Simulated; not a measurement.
# Which phonons of AlRu the electrons damp

AlRu, cubic, space group Pm3̄m (No. 221), with a = 3.004 Å. Computed with PBE: phonons by linear response on 4 × 4 × 4 wavevectors and couplings interpolated to a 24 × 24 × 24 mesh, at the computed lattice constants. The area of each dot shows the half width of that phonon.

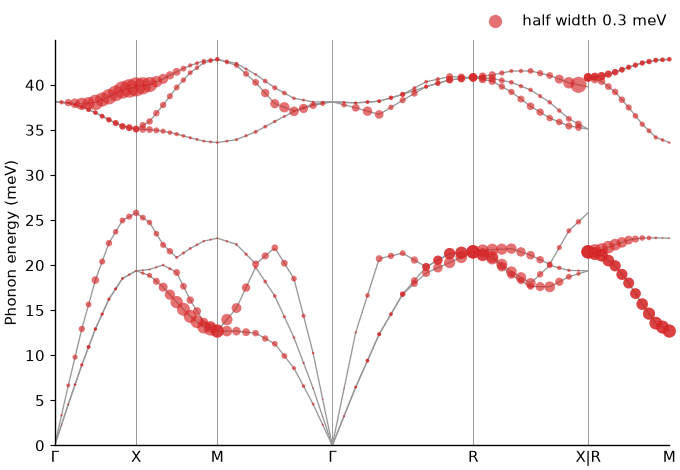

Phonons decay into electron–hole pairs, which gives them a width. The largest half width on these lines is 0.63 meV, for a phonon of 39.8 meV at X. Dots stand at the 71 wavevectors for which widths are at hand; bare stretches of the lines say nothing on damping. Summed over the whole zone the coupling constant is λ = 0.36.

Measured cost: 50 s on 1 × NVIDIA GB200 (shared by up to 2 runs) with 16 threads of Arm Neoverse V2, shared host (DFPT phonons and electron-phonon coupling, PBE, AlRu, 2 atoms, k-mesh 16×16×16, cutoff 420 eV, q-mesh 4×4×4, dense mesh 24×24×24).
